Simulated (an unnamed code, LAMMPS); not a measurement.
**What do other settings change for ionic liquid MMIM+ FSI- with water at 350 K (131 atoms)?**

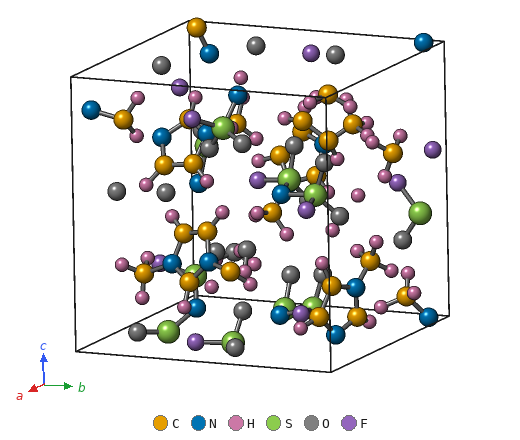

The cell (carbon orange, nitrogen blue, hydrogen pink, sulfur green, oxygen grey, fluorine purple). Bonds to atoms that aren't drawn are left out. Some periodic images of atoms are drawn too.

Density of this cell: 1.48 g/cm³. The cell holds 131 atoms: 25 C, 15 N, 49 H, 10 S, 22 O and 10 F. Cell: a = 11.686 Å, b = 11.686 Å, c = 11.686 Å, α = 90.0°, β = 90.0°, γ = 90.0°. 5 MMIM+, 5 FSI-, 2 H2O placed at random, at 1.48 g/cm³; overlaps pushed apart, then 10 ps at 700 K with MMFF94 bonds, angles, torsions, charges and radii (Halgren, J. Comput. Chem. 17, 490 (1996)) in harmonic and 12-6 forms; SPC/E water (Berendsen, Grigera and Straatsma, J. Phys. Chem. 91, 6269 (1987)); charges of ions scaled by 0.8. Snapshot after 30 ps at 350 K and fixed volume.

Geometry: as in the input.

Reference run: Kohn-Sham DFT, PBE+D4, PAW (set soft_2), plane waves (unnamed code), cutoff 420 eV, Γ point, fixed occupations.

* r.m.s. force component: 1.095 eV/Å
* pressure: 1.615 GPa
* gap (highest filled to lowest empty level): 3.106 eV
* SCF cycles: 11
* time: 18 s on 8 threads of Intel Xeon Platinum 8259CL at 2.50GHz (Skylake/Cascade Lake), shared host

Variants, in no order:
A. JTH PAW set (1500 eV)
B. dispersion D3(BJ)+ATM
C. cutoff 250 eV
D. charge -1 (smearing 0.025 eV, spin polarised)
E. support functions high

**Question.** Rank the variants by how far their forces lie from the reference's, least first.

E, B, A, D, C.

```
                                         variant  Δ force, r.m.s. (meV/Å)  share of r.m.s. force (%)
                       E. support functions high                     4.79                      0.437
                        B. dispersion D3(BJ)+ATM                     22.2                       2.02
                        A. JTH PAW set (1500 eV)                     48.7                       4.45
D. charge -1 (smearing 0.025 eV, spin polarised)                      171                       15.7
                                C. cutoff 250 eV                      318                       29.0
```

[Logs are printed without paths, hosts, clocks, repeated set-up lines and the standing remarks that a program may print on its own settings, such as how far it seeks lower states.]

[Hosts, paths, dates, database ids (printed as entryN), source tags and the programs' standing remarks are cut or masked in the printed files.]

[The MMFF94 radii named for the starting cell were scaled by 0.96; in molecules described by MMFF94, hydrogen bound to N, O or S took a small fixed 12-6 site in their place.]
